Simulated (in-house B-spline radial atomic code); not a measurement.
**Np³¹⁺: two electrons outside a closed core**

Aim: the levels, terms and lines of the two outer electrons of Np³¹⁺ (core: [Kr] 4d10 4f14), by configuration interaction with and without the many-body corrections.

Program: an in-house B-spline radial atomic code, version 1. Level of theory: configuration interaction of two valence electrons in the frozen-core Dirac-Hartree-Fock potential, then with screened core-valence correlation, Breit and QED (CI+MBPT), no-pair Dirac, B-spline basis. These are calculated values, not measurements, unless marked.

## Step 1: Starting point

```
element : neptunium (Z = 93)
charge  : +31
core    : [Kr] 4d10 4f14
nucleus : mass number 237, rms radius 5.744 fm
```

## Step 2: The run

Input settings, with the grid that the program derived:

```ini
basis_form = 3
Z = 93
core_configuration = [Kr] 4d10 4f14
rms_radius = 5.743554869145866
mass_number = 237
speed_of_light = 137.035999084
box_radius = 2.727
lmax = 6
intervals = 56
virtual_cutoff = 17298.0
```

Started as:

```
python run_mb.py task.json out
```

task.json holds these settings.

Main fields of the result record, rounded:

```text
{
  "status": "converged",
  "ion": ["5s1/2", -42.24644267, -42.20367121],
  "complete_below [hartree]": -77.77739198,
  "lowest_core_excitation [hartree]": 6.22518,
  "mean_screening": {"0": -0.013, "1": -0.0728, "2": -0.0242, "3": -0.0132, "4": -0.00601, "5": -0.00673, "6": -0.0179},
  "ci_size": 2746,
  "levels [hartree (two-electron valence energies)]": [
    {"J": 0, "odd": 0, "e": -83.0687988, "e_ci": -82.9656016, "match": 1.0, "conf": [["5s2", 0.996], ["5p2", 0.00411]], "term": "1S", "term_weight": 0.999, "jj": "1/2,1/2"},
    {"J": 0, "odd": 1, "e": -80.760856, "e_ci": -80.6841432, "match": 1.0, "conf": [["5s5p", 1.0]], "term": "3P", "term_weight": 1.0, "jj": "1/2,1/2"},
    {"J": 1, "odd": 1, "e": -80.5949, "e_ci": -80.4996316, "match": 1.0, "conf": [["5s5p", 0.999]], "term": "3P", "term_weight": 0.741, "jj": "1/2,1/2", "g": 1.3715},
    {"J": 0, "odd": 0, "e": -77.8898238, "e_ci": -77.7674314, "match": 1.0, "conf": [["5p2", 0.996], ["5s2", 0.00286]], "term": "3P", "term_weight": 0.697, "jj": "1/2,1/2"},
    {"J": 2, "odd": 1, "e": -77.8810685, "e_ci": -77.8003948, "match": 1.0, "conf": [["5s5p", 0.999]], "term": "3P", "term_weight": 1.0, "jj": "1/2,3/2", "g": 1.5012}
  ]
}
```

Wall time 4 min (1 thread, shared host).

Fields of a level: J, parity (odd), the two-electron energy e with all corrections and e_ci from plain CI (hartree), match between the two, leading configurations in the ion's orbitals, term and its weight, jj label, Landé g.

Levels above complete_below are not shown. The record's own labels can count the outer n one higher than the tables below, which number each series by energy.

## Step 3: Level list

Excitation energies (eV). The table gives the lowest levels of the complete part, and series are numbered by energy.

```csv
level,purity,g,CI,CI+MBPT
5s2 1S0,1.00,-,0.00,0.00
5s5p 3P°0,1.00,-,62.08,62.80
5s5p 3P°1,0.74,1.371,67.10,67.32
5p2 3P0,0.70,-,141.45,140.93
5s5p 3P°2,1.00,1.501,140.55,141.17
```

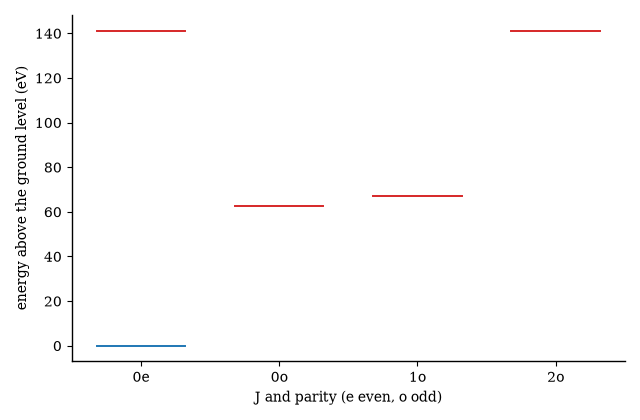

Levels by J and parity; leading term singlet in blue, triplet in red.

## Step 4: Outcome

| quantity | value |
| --- | --- |
| ground level | 5s2 1S0 |
| ionisation energy | 1110.8 eV (plain CI 1109.2 eV) |
| first excited level | 5s5p 3P°0 at 62.80 eV |
| largest CI block | 2746 |
| tabulated theoretical ionisation energy | 1130.0 ± 60 eV (NIST Atomic Spectra Database, ionization energies) |

What this shows: The ground level is 5s2 1S0; the corrections beyond plain CI change the ionisation energy by +1.6 eV, to 1110.8 eV. The lowest 5 levels have a mean term purity of 0.89, so spin-orbit coupling mixes the terms. The tabulated theoretical ionisation energy is 1130.0 ± 60 eV, so the final value is off by -1.7 %, within the tabulated uncertainty.
